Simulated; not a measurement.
# Dielectric response of CaF2 (111) films

How well do thin fluorite CaF2 (111) films screen a perpendicular field?

Calculated with an electronic-structure code; plane-wave DFT, PBE, built-in PAW, in the first sound run; inputs show where later runs differ.

**Measured values to reproduce.**

“Microwave characterisation of CaF2 at cryogenic temperatures using a dielectric resonator technique” (2012, arxiv:1209.0110) reports for CaF2, fluorite, by TE011 dielectric resonator (Bridgman-grown crystal machined into a cylinder, 15 K): static dielectric constant (real relative permittivity at 29.25 GHz, 15 K) 6.483 ± 0.026 [Microwave value at 29.25 GHz; abstract gives 6.484 at 15 K; uncertainty dominated by …].

### 1. The starting structure

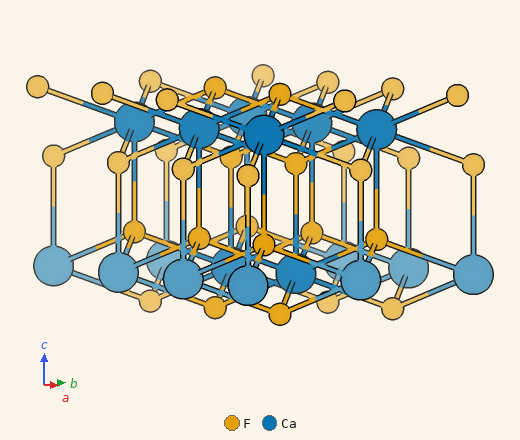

The cell as given, from the side, with the c axis up (fluorine orange, calcium blue). 2×1×1 cells are drawn. Some periodic images of atoms are drawn too.

The cell holds 6 atoms: 4 F and 2 Ca. Cell: a = 3.861 Å, b = 3.861 Å, c = 22.728 Å, α = 90.0°, β = 90.0°, γ = 120.0°. It derives from CaF2 (fluorite CaF2). Vacuum lies along c.

### 2. Relaxation, 6 atoms, units 2

The structure is relaxed first, because levels and dipoles at a surface follow the positions of the outer atoms.

File input.yaml:

```yaml
crystal:
  lattice:
    - [3.86080303, 0.0, 0.0]
    - [-1.93040151, 3.3435535, 0.0]
    - [0.0, 0.0, 22.7284987047]
  atoms:
    - { symbol: F, position: [0.66666667, 0.33333333, 0.3959786397] }
    - { symbol: Ca, position: [0.33333333, 0.66666667, 0.4306524265] }
    - { symbol: F, position: [0.0, 0.0, 0.4653262132] }
    - { symbol: F, position: [0.33333333, 0.66666667, 0.5346737868] }
    - { symbol: Ca, position: [0.0, 0.0, 0.5693475735] }
    - { symbol: F, position: [0.66666667, 0.33333333, 0.6040213603] }
kpoints:
  mp_grid: { grid: [12, 12, 1] }
hamiltonian:
  xc: pbe
scf:
  occupations: { method: fixed }
  convergence: { dr2_threshold: 1.0e-09 }
efield:
  axis: 3
  dipole_correction: true
  ramp_position: 0.97
  ramp_width: 0.06
relax:
  f_tol: 0.003
  max_steps: 100
output:
  write_potential: true
  write_density: true
  volumetric_format: npy
```

On the command line:

```console
dft run input.yaml --threads 4 --pin off --max-ram 16384MiB --backend cpu --events-out ev --progress --plain --runs-dir out
```

Numbers of over 12 decimals in the logs are rounded to 6 here.

Output:

```text
Engine: dft, aarch64-unknown-linux-gnu
Pseudopotentials: kind: paw
Pseudopotential: F, paw, valence charge 7, recommended cutoff 420 eV (normal), F.paw
Pseudopotential: Ca, paw, valence charge 10, recommended cutoff 420 eV (normal), Ca.paw
Functional definition: PBE
  parameter kappa = 0.804
  parameter beta = 0.066725
  exchange = pbe_x(kappa = kappa, mu = beta*pi^2/3)
  correlation = pbe_c(beta = beta)
Crystal: 6 atoms, lattice volume = 293.398 Å³
Basis set: ecut = 420 eV, 5787 PW (Γ), exchange–correlation on 54×54×320 points (8 copies of the dense FFT grid, shifted against one another)
Bands: 30, of which v1, the nominal top of the filled ones, is band 24 counted from 1 (23 counted from 0)
Symmetry: 6 space group operations
k-points: 19 of 144 (time reversal used)
Non-local potential: F, projectors of the file, l = 0: 2, l = 1: 2, l = 2: 1
Non-local potential: Ca, projectors of the file, l = 0: 3, l = 1: 2, l = 2: 2
PAW form: soft (Blöchl's): semilocal exchange-correlation on the pseudo side does not see the compensation charge
PAW one-centre angular grid: F, 110 points (default); XC on 64 Gauss nodes
PAW one-centre angular grid: Ca, 110 points (default); XC on 64 Gauss nodes
Initial density: superposition of atomic densities (neutral atoms: chi_scale 0, normalization atom), corrected by the library's trained network
Initial wavefunctions: pseudopotential atomic-orbital guess
Functional: x = pbe(κ = 0.804, μ = 0.219515), c = pbe(β = 0.066725)
SCF iter   1: F=—  HF=-6879.047598 eV  |F-HF|=—  |Δ(HF+E_count)|=         —  Δρ=6.73e-4  dr2=4.70e-3  ethr=1.77e-3  p=0.000 e·Å  D=2.64e-14 V/Å  ΔV_dip=-0.00 eV  dr2_dipole=1.31e-12  V_vac-E_F(+/−)=7.78/7.78 eV  ⟨swp⟩=6.5  Hψ=2500  notcnv=0  defer=68
efield: sawtooth ramp at fractional position 0.9700 (set: `efield.ramp_position`, or a place that a band, a saddle search or an elastic batch's reference lends), width 0.0600; the density the first Hamiltonian is built on has a dipole p = 0.000 e·Å; the dipole correction subtracts the counter field D = 2.64e-14 V/Å, which shifts the + side's vacuum level by -0.00 eV against the − side's; the planar-averaged density in the ramp window peaks in size at 3.9e-6 e/Å³
preconditioner: auto → Resta (q_TF=auto, 2.018 Å⁻¹)  ε∞=1.7  [insulator: Δε(μ)=6.479 eV  Ē_g=17.459 eV  n_scr=44 (ndim 8)  ℏωp=14.4 eV  f_vac=0.696  ε∞_Penn≈1.7  vacuum switching on, ρ_ref=2.2e-2 e/Å³]
SCF iter   2: F=—  HF=-6879.049032 eV  |F-HF|=—  |Δ(HF+E_count)|=   1.43e-3  Δρ=5.45e-4  dr2=8.15e-4  ethr=9.78e-6  p=-0.000 e·Å  D=-6.07e-7 V/Å  ΔV_dip=0.00 eV  dr2_dipole=1.06e-14  V_vac-E_F(+/−)=7.87/7.87 eV  ⟨swp⟩=5.4  Hψ=1459  notcnv=0  defer=75
density mixer auto → msr1: gapped (density of states about μ 0.00 of a free-electron gas's, 44 screened modes)
SCF iter   3: F=—  HF=-6879.048970 eV  |F-HF|=—  |Δ(HF+E_count)|=   6.27e-5  Δρ=2.73e-4  dr2=1.81e-4  ethr=1.70e-6  p=-0.000 e·Å  D=-5.02e-7 V/Å  ΔV_dip=0.00 eV  dr2_dipole=1.86e-12  V_vac-E_F(+/−)=7.93/7.93 eV  ⟨swp⟩=2.7  Hψ=984  notcnv=0  defer=75
SCF iter   4: F=—  HF=-6879.048973 eV  |F-HF|=—  |Δ(HF+E_count)|=   3.78e-6  Δρ=6.88e-5  dr2=1.07e-5  ethr=3.78e-7  p=-0.000 e·Å  D=-2.35e-8 V/Å  ΔV_dip=0.00 eV  dr2_dipole=2.78e-13  V_vac-E_F(+/−)=7.95/7.95 eV  ⟨swp⟩=2.3  Hψ=795  notcnv=0  defer=75
SCF iter   5: F=—  HF=-6879.048998 eV  |F-HF|=—  |Δ(HF+E_count)|=   2.46e-5  Δρ=2.72e-5  dr2=1.19e-6  ethr=2.22e-8  p=-0.000 e·Å  D=-3.41e-7 V/Å  ΔV_dip=0.00 eV  dr2_dipole=3.52e-13  V_vac-E_F(+/−)=7.96/7.96 eV  ⟨swp⟩=2.5  Hψ=1013  notcnv=0  defer=75
SCF iter   6: F=—  HF=-6879.049058 eV  |F-HF|=—  |Δ(HF+E_count)|=   5.99e-5  Δρ=1.28e-5  dr2=3.21e-7  ethr=2.47e-9  p=-0.000 e·Å  D=-1.20e-7 V/Å  ΔV_dip=0.00 eV  dr2_dipole=5.17e-15  V_vac-E_F(+/−)=7.96/7.96 eV  ⟨swp⟩=2.0  Hψ=1022  notcnv=0  defer=75
SCF iter   7: F=—  HF=-6879.049058 eV  |F-HF|=—  |Δ(HF+E_count)|=   2.41e-8  Δρ=1.77e-6  dr2=5.91e-9  ethr=6.69e-10  p=-0.000 e·Å  D=-1.06e-7 V/Å  ΔV_dip=0.00 eV  dr2_dipole=2.28e-17  V_vac-E_F(+/−)=7.96/7.96 eV  ⟨swp⟩=2.0  Hψ=771  notcnv=0  defer=75
SCF iter   8: F=-6879.049058 eV  HF=-6879.049058 eV  |F-HF|=2.82e-10  |Δ(HF+E_count)|=   1.63e-8  Δρ=3.85e-7  dr2=2.80e-10  ethr=2.08e-12  p=-0.000 e·Å  D=-1.09e-7 V/Å  ΔV_dip=0.00 eV  dr2_dipole=5.25e-14  V_vac-E_F(+/−)=7.96/7.96 eV  ⟨swp⟩=8.1  Hψ=3528  notcnv=0
SCF 1 converged in 8 iterations: F = -6879.049058 eV  dr2 = 2.80e-10
  greatest PAW one-centre occupation: 0.995 electrons in one spin orbital (limit 2), on the Ca atom at site 1 (counted from 0), in its partial waves of l = 0
relax step   1: F+E_penalty+E_count = -6879.04905794 eV  Δ(F+E_penalty+E_count) = +0.000e0 eV  max|allowed force component| = 1.706e-1 eV/Å  Δτ_max = 0.0000 Å  (8 SCF iters, accepted)
Initial density: handed on by an earlier stage of this run
Initial wavefunctions: those handed on with the density
iter 1 solved again at ethr=7.42e-5 eV; its pass at ethr=3.10e-3 eV (dr2=3.56e-2 eV) is discarded
SCF iter   1: F=—  HF=-6879.073141 eV  |F-HF|=—  |Δ(HF+E_count)|=         —  Δρ=2.60e-3  dr2=3.55e-2  ethr=7.42e-5  p=-0.000 e·Å  D=-1.09e-7 V/Å  ΔV_dip=0.00 eV  dr2_dipole=5.89e-15  V_vac-E_F(+/−)=7.95/7.95 eV  ⟨swp⟩=1.8  Hψ=2269  notcnv=0  defer=70
efield: sawtooth ramp at fractional position 0.9700 (set: `efield.ramp_position`, or a place that a band, a saddle search or an elastic batch's reference lends), width 0.0600; the density the first Hamiltonian is built on has a dipole p = -0.000 e·Å; the dipole correction subtracts the counter field D = -1.09e-7 V/Å, which shifts the + side's vacuum level by +0.00 eV against the − side's; the planar-averaged density in the ramp window peaks in size at 2.9e-7 e/Å³
preconditioner: auto → Resta (q_TF=auto, 2.018 Å⁻¹)  ε∞=1.7  [insulator: Δε(μ)=6.514 eV  Ē_g=17.377 eV  n_scr=44 (ndim 8)  ℏωp=14.4 eV  f_vac=0.690  ε∞_Penn≈1.7  vacuum switching on, ρ_ref=2.2e-2 e/Å³]
SCF iter   2: F=—  HF=-6879.060110 eV  |F-HF|=—  |Δ(HF+E_count)|=   1.30e-2  Δρ=1.07e-3  dr2=5.08e-3  ethr=7.39e-5  p=-0.000 e·Å  D=-9.14e-8 V/Å  ΔV_dip=0.00 eV  dr2_dipole=6.94e-14  V_vac-E_F(+/−)=8.09/8.09 eV  ⟨swp⟩=3.2  Hψ=755  notcnv=0  defer=75  κ⁻¹=1.0e0(r=1)
density mixer auto → broyden: gapped, where msr1 would fit the directions that read negative (density of states about μ 0.00 of a free-electron gas's, 44 screened modes)
SCF iter   3: F=—  HF=-6879.058267 eV  |F-HF|=—  |Δ(HF+E_count)|=   1.84e-3  Δρ=3.18e-4  dr2=1.63e-4  ethr=1.06e-5  p=-0.000 e·Å  D=-2.21e-7 V/Å  ΔV_dip=0.00 eV  dr2_dipole=1.86e-13  V_vac-E_F(+/−)=8.17/8.17 eV  ⟨swp⟩=3.6  Hψ=857  notcnv=0  defer=76  κ⁻¹=3.6e-2(r=2)
[...]
SCF iter   7: F=—  HF=-6879.058333 eV  |F-HF|=—  |Δ(HF+E_count)|=   1.01e-7  Δρ=1.92e-6  dr2=5.80e-9  ethr=1.65e-10  p=0.000 e·Å  D=1.47e-8 V/Å  ΔV_dip=-0.00 eV  dr2_dipole=3.67e-15  V_vac-E_F(+/−)=8.17/8.17 eV  ⟨swp⟩=2.1  Hψ=924  notcnv=0  defer=68  κ⁻¹=5.0e-7(r=6)
SCF iter   8: F=-6879.058333 eV  HF=-6879.058333 eV  |F-HF|=5.22e-10  |Δ(HF+E_count)|=   1.58e-9  Δρ=5.53e-7  dr2=5.87e-10  ethr=2.08e-12  p=-0.000 e·Å  D=-1.71e-9 V/Å  ΔV_dip=0.00 eV  dr2_dipole=3.86e-14  V_vac-E_F(+/−)=8.17/8.17 eV  ⟨swp⟩=7.9  Hψ=3430  notcnv=0
SCF 2 converged in 8 iterations: F = -6879.058333 eV  dr2 = 5.87e-10
relax step   2: F+E_penalty+E_count = -6879.05833260 eV  Δ(F+E_penalty+E_count) = -9.275e-3 eV  max|allowed force component| = 6.602e-2 eV/Å  Δτ_max = 0.0741 Å  (8 SCF iters, accepted)
SCF iter   1: F=—  HF=-6879.060636 eV  |F-HF|=—  |Δ(HF+E_count)|=         —  Δρ=6.79e-4  dr2=2.53e-3  ethr=4.92e-5  p=-0.000 e·Å  D=-1.71e-9 V/Å  ΔV_dip=0.00 eV  dr2_dipole=7.25e-15  V_vac-E_F(+/−)=8.18/8.18 eV  ⟨swp⟩=4.7  Hψ=1339  notcnv=0  defer=75
efield: sawtooth ramp at fractional position 0.9700 (set: `efield.ramp_position`, or a place that a band, a saddle search or an elastic batch's reference lends), width 0.0600; the density the first Hamiltonian is built on has a dipole p = -0.000 e·Å; the dipole correction subtracts the counter field D = -1.71e-9 V/Å, which shifts the + side's vacuum level by +0.00 eV against the − side's; the planar-averaged density in the ramp window peaks in size at 4.5e-8 e/Å³
preconditioner: auto → Resta (q_TF=auto, 2.018 Å⁻¹)  ε∞=1.7  [insulator: Δε(μ)=6.657 eV  Ē_g=17.470 eV  n_scr=44 (ndim 8)  ℏωp=14.4 eV  f_vac=0.690  ε∞_Penn≈1.7  vacuum switching on, ρ_ref=2.2e-2 e/Å³]
SCF iter   2: F=—  HF=-6879.059693 eV  |F-HF|=—  |Δ(HF+E_count)|=   9.44e-4  Δρ=2.75e-4  dr2=3.70e-4  ethr=5.28e-6  p=-0.000 e·Å  D=-3.43e-8 V/Å  ΔV_dip=0.00 eV  dr2_dipole=6.92e-15  V_vac-E_F(+/−)=8.13/8.13 eV  ⟨swp⟩=2.6  Hψ=889  notcnv=0  defer=75  κ⁻¹=1.0e0(r=1)
density mixer auto → broyden: gapped, where msr1 would fit the directions that read negative (density of states about μ 0.00 of a free-electron gas's, 44 screened modes)
SCF iter   3: F=—  HF=-6879.059549 eV  |F-HF|=—  |Δ(HF+E_count)|=   1.44e-4  Δρ=7.93e-5  dr2=9.45e-6  ethr=7.70e-7  p=0.000 e·Å  D=1.32e-8 V/Å  ΔV_dip=-0.00 eV  dr2_dipole=8.80e-15  V_vac-E_F(+/−)=8.11/8.11 eV  ⟨swp⟩=2.1  Hψ=806  notcnv=0  defer=75  κ⁻¹=3.2e-2(r=2)
SCF iter   4: F=—  HF=-6879.059550 eV  |F-HF|=—  |Δ(HF+E_count)|=   1.02e-6  Δρ=3.48e-5  dr2=1.64e-6  ethr=1.97e-8  p=-0.000 e·Å  D=-1.75e-8 V/Å  ΔV_dip=0.00 eV  dr2_dipole=1.83e-15  V_vac-E_F(+/−)=8.10/8.10 eV  ⟨swp⟩=2.2  Hψ=928  notcnv=0  defer=63  κ⁻¹=4.2e-3(r=3)
SCF iter   5: F=—  HF=-6879.059611 eV  |F-HF|=—  |Δ(HF+E_count)|=   6.06e-5  Δρ=9.11e-6  dr2=1.17e-7  ethr=3.42e-9  p=-0.000 e·Å  D=-3.99e-8 V/Å  ΔV_dip=0.00 eV  dr2_dipole=8.51e-16  V_vac-E_F(+/−)=8.10/8.10 eV  ⟨swp⟩=2.0  Hψ=764  notcnv=0  defer=41  κ⁻¹=3.2e-4(r=4)
SCF iter   6: F=—  HF=-6879.059611 eV  |F-HF|=—  |Δ(HF+E_count)|=   1.06e-7  Δρ=2.72e-6  dr2=7.79e-9  ethr=2.43e-10  p=-0.000 e·Å  D=-5.60e-8 V/Å  ΔV_dip=0.00 eV  dr2_dipole=3.22e-15  V_vac-E_F(+/−)=8.10/8.10 eV  ⟨swp⟩=2.2  Hψ=809  notcnv=0  defer=41  κ⁻¹=1.6e-5(r=5)
SCF iter   7: F=—  HF=-6879.059611 eV  |F-HF|=—  |Δ(HF+E_count)|=   6.64e-9  Δρ=1.19e-6  dr2=1.24e-9  ethr=2.08e-12  p=-0.000 e·Å  D=-3.49e-8 V/Å  ΔV_dip=0.00 eV  dr2_dipole=4.45e-14  V_vac-E_F(+/−)=8.10/8.10 eV  ⟨swp⟩=7.9  Hψ=3463  notcnv=0  κ⁻¹=2.3e-6(r=6)
SCF iter   8: F=-6879.059611 eV  HF=-6879.059611 eV  |F-HF|=8.00e-11  |Δ(HF+E_count)|=   1.33e-9  Δρ=1.74e-7  dr2=5.26e-11  ethr=2.08e-12  p=0.000 e·Å  D=6.86e-8 V/Å  ΔV_dip=-0.00 eV  dr2_dipole=1.75e-16  V_vac-E_F(+/−)=8.10/8.10 eV  ⟨swp⟩=7.3  Hψ=3117  notcnv=0
SCF 3 converged in 8 iterations: F = -6879.059611 eV  dr2 = 5.26e-11
relax step   3: F+E_penalty+E_count = -6879.05961077 eV  Δ(F+E_penalty+E_count) = -1.278e-3 eV  max|allowed force component| = 2.427e-3 eV/Å  Δτ_max = 0.0195 Å  (8 SCF iters, accepted)
NSCF: frozen V_eff on 19 k-points
the band table was solved once a step of the walk had ended and its energy, with any forces and stress, was formed, with the checks that follow a solve (3926 applications of the Hamiltonian). They found nothing against the state; the energy, forces and stress were not computed again (output.eigenvalues in the input reference)
WARN: The output density's exchange-correlation potential varies sharply where the density is thin. Do not read a vacuum level from v_tot or v_xc, or from such a field of the output density. On a cell that repeats whose density bears no net charge and no dipole along the vacuum's axis use v_es (v_loc + v_h of the components); under efield.dipole_correction with no amplitude use v_es + v_field, which holds any externa [...]
SCF converged after 8 iterations
Stability not checked: this state was not tested for a lower state beside it, because the mixer in use, unlike msr1, does not test its closes by its own steps (another_mixer; see scf.mixing.algorithm and scf.lower_state_search)
Free energy (F): -6879.059611 eV
Harris-Foulkes:  -6879.059611 eV  (|F-HF|=8.00e-11)
Internal energy: -6879.059611 eV  (E = F + TS)
E sigma→0 (E₀):  -6879.059611 eV
Fermi energy:    -4.900950 eV
Dipole field:    D = 0.000000 V/Å  (p = 0.000000 e·Å, saw-weighted, corrected)
Work function:   Φ+ = 8.1046 eV   Φ− = 8.1046 eV
Levels:          The Fermi level and band energies are counted from a zero that moves with the ramp; work functions are not
--- Per-component energies (eV) ---
  E_band       = -765.001468
  E_kinetic    = 1383.332057
  E_local      = -36502.686854  (includes V_loc(G=0)·N_el)
  E_nonlocal   = 419.733061
  E_hartree    = 17541.424676
  E_xc         = -596.716936
  E_vxc        = -755.284010  (∫ρ·V_xc dr)
  E_paw        = -2518.507026  (= ΣΔE_a)
  E_vpaw       = -392.952786  (= ΣTr[D̂ρ^β])
  E_aug_tail   = 0.008203  (compensation charges beyond the density's cutoff)
  E_efield     = 0.000000  (sawtooth field / dipole correction)
  E_vefield    = -0.000000  (∫n·V_field dr)
  E_ewald      = 13394.353208
  E_smearing   = -0.000000  (= −TS)
  E_closure    = 0.000000  (closes the sum)
  Σ components = -6879.059611   (vs F -6879.059611, Δ=0.00e0)
--- Forces (eV/Å), atoms counted from 1 ---
  atom   1  F      0.00000000     0.00000000    -0.00239459
  atom   2  Ca    -0.00000000    -0.00000000     0.00000171
  atom   3  F     -0.00000000    -0.00000000    -0.00242604
  atom   4  F      0.00000000     0.00000000     0.00242751
  atom   5  Ca     0.00000000     0.00000000    -0.00000325
  atom   6  F     -0.00000000    -0.00000000     0.00239475
  max |Σ_I F_I| component: 9.36e-8 eV/Å
--- Band table (eV; the first three rows and the last of 19) ---
  k-point 0: bands = [... 20 lower, -5.2869, -5.1929, -5.1084, -5.1084, 1.7161, 2.1147, 3.2184, 3.7879, ... 2 higher]
  k-point 1: bands = [... 20 lower, -5.2886, -5.1579, -5.1133, -5.1111, 1.8374, 2.2030, 3.3160, 3.7995, ... 2 higher]
  k-point 2: bands = [... 20 lower, -5.2505, -5.1332, -5.1199, -5.0718, 2.1687, 2.4578, 3.5844, 3.7275, ... 2 higher]
  k-point 18: bands = [... 20 lower, -5.1669, -5.1669, -5.1125, -4.9361, 3.5106, 3.8101, 3.8101, 4.1185, ... 2 higher]
--- Relaxed structure (3 steps of the walk, 3 accepted, 0 SCFs on fresh bases) ---
  F+E_penalty+E_count = -6879.05961077 eV   max|allowed force component| = 2.427e-3 eV/Å
  atoms:
    - { symbol: F, position: [0.666667, 0.333333, 0.393578] }
    - { symbol: Ca, position: [0.333333, 0.666667, 0.429985] }
    - { symbol: F, position: [-1.3277350881732715e-19, 0, 0.465936] }
    - { symbol: F, position: [0.333333, 0.666667, 0.534064] }
    - { symbol: Ca, position: [-1.4539240342319012e-19, 0, 0.570015] }
    - { symbol: F, position: [0.666667, 0.333333, 0.606422] }
```

Elapsed: 11 s, on 4 threads of Arm Neoverse V1, shared host; peak memory 0.57 GiB; 42 s of CPU time.

Step by step:

| step | energy less that of the first step (eV) | largest force component (eV/Å) |
| --- | --- | --- |
| 1 | 0.0000 | 0.1706 |
| 2 | -0.0093 | 0.0660 |
| 3 | -0.0106 | 0.0024 |

The run keeps the 6 symmetry operations that it works with, so distortions that break them were not tested.

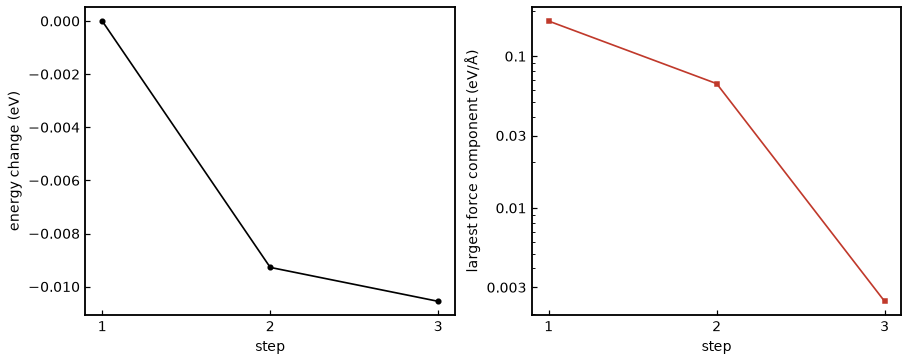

Energy and largest force along the relaxation.

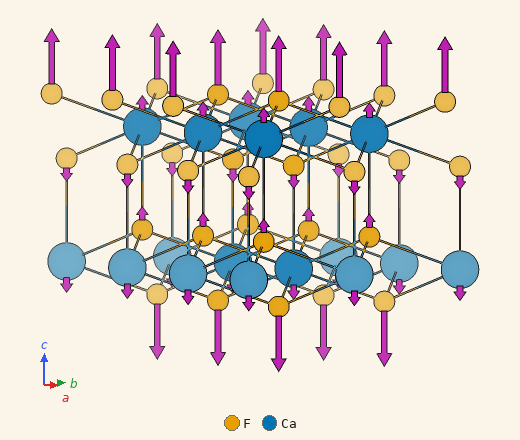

Displacements in the relaxation, exaggerated; the longest in the cell stands for 0.05 Å. 2×1×1 cells are drawn. Some periodic images of atoms are drawn too.

The atoms that moved most (Å):

| atom | dx | dy | dz | length |
| --- | --- | --- | --- | --- |
| F6 | 0.000 | 0.000 | 0.055 | 0.055 |
| F1 | 0.000 | 0.000 | -0.055 | 0.055 |
| Ca5 | 0.000 | 0.000 | 0.015 | 0.015 |
| Ca2 | 0.000 | 0.000 | -0.015 | 0.015 |
| F4 | 0.000 | 0.000 | -0.014 | 0.014 |
| F3 | 0.000 | 0.000 | 0.014 | 0.014 |

The relaxed structure:

```xyz
6
Lattice="3.8608 0.0000 0.0000 -1.9304 3.3436 0.0000 0.0000 0.0000 22.7285" Properties=species:S:1:pos:R:3
F     1.9304    1.1145    8.9454
Ca    0.0000    2.2290    9.7729
F     0.0000    0.0000   10.5900
F     0.0000    2.2290   12.1385
Ca    0.0000    0.0000   12.9556
F     1.9304    1.1145   13.7831
```

Numbers from this step:

```
gap on the k-mesh             : 6.617 eV
dipole along the normal       : 8.73e-8 e·Å
ionisation energy, upper face : 8.105 eV
electron affinity, upper face : 1.488 eV
```

Running mean over 3.152 Å of the planar mean; the ramp of the sawtooth is left out. Electron's electrostatic potential energy less the highest filled level against z:

| z (Å) | electron's electrostatic potential energy less the highest filled level (eV) |
| --- | --- |
| 4 | 8.10 |
| 6 | 8.09 |
| 8 | 4.67 |
| 10 | -0.157 |
| 12 | -0.0937 |
| 14 | 1.88 |
| 16 | 7.96 |
| 18 | 8.10 |

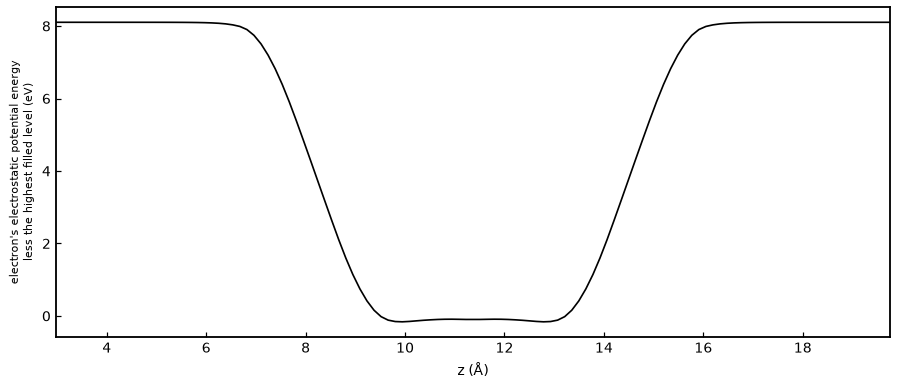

Electron's electrostatic potential energy less the highest filled level against z.

The relaxation took 3 steps and lowered the energy by 0.011 eV; the largest force on the free atoms ends at 0.0024 eV/Å.

The gap is 6.62 eV, with the valence edge 8.10 eV and the conduction edge 1.49 eV under the upper vacuum level.

(Continued in part 2 of 6.)

[Logs are printed without paths, hosts, clocks, repeated set-up lines and the standing remarks that a program may print on its own settings, such as how far it seeks lower states.]

[Hosts, paths, dates, database ids (printed as entryN), source tags and the programs' standing remarks are cut or masked in the printed files.]

[Maps of the electrostatic potential energy from the program leave out the sawtooth potential of an applied field or a dipole correction, so their vacuum need not be flat; planar profiles and work functions include it.]
